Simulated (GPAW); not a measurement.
The N K edge of atom 3 in TaN (P6_3/mmc), with 6 Ta at 2.15 Å (distorted trigonal prismatic, site symmetry -6m2), was computed in 2 ways: excited-electron core hole (neutral cell) and no core hole. Program and functional: GPAW, LDA, without spin-orbit coupling, Gaussian full width 0.9 eV up to 4 eV, rising linearly to 3.5 eV at 25 eV; cells of 4 and 16 atoms (the run without a hole in the smaller).

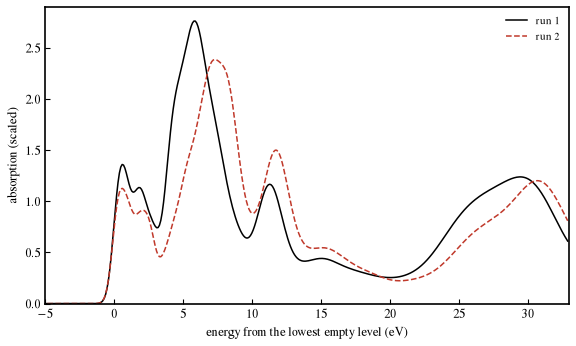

Each run is counted from its own lowest empty level or Fermi level and scaled to a mean of 1 over its first 20 eV.

Which run is which?

Run 1: excited-electron core hole (neutral cell) (area from −2 to 6 eV 9.1, main maxima 0.6 eV (1.36), 5.9 eV (2.76) and 11.3 eV (1.17)). Run 2: no core hole (area from −2 to 6 eV 5.9, main maxima 0.6 eV (1.13), 7.3 eV (2.39) and 11.7 eV (1.50)). With each curve scaled to its own mean, the area from −2 to 6 eV with the hole is 9.1 against 5.9, and the centre of weight from −1 to 20 eV moves by -1.1 eV: the hole pulls the absorber's empty states down.

What the underlying runs cost (GPAW, LDA, TaN, cutoff 500 eV), all on 4 MPI ranks of Intel Xeon Platinum 8375C at 2.90GHz (Ice Lake), shared host:

| run | atoms | k-mesh | spectrum's k-mesh | empty bands | core hole | wall time |
| --- | --- | --- | --- | --- | --- | --- |
| SCF | 4 | 9×9×5 | – | – | – | 10 s |
| core-level spectrum | 4 | 13×13×7 | 8×8×5 | 37 | – | 35 s |
| core-level spectrum | 16 | 4×4×4 | 5×5×5 | 137 | XCH | 4.6 min |

[Hosts, paths, dates, database ids (printed as entryN), source tags and the programs' standing remarks are cut or masked in the printed files.]

[Lists of maxima count a maximum above −3 eV only where it reaches 4 % of the highest in the window and stands out from its surroundings by 2 % of it (1.5 % where it reaches 55 %); shoulders and weaker maxima are passed over, and of the rest the first, up to two pre-edge ones and the few strongest are named.]
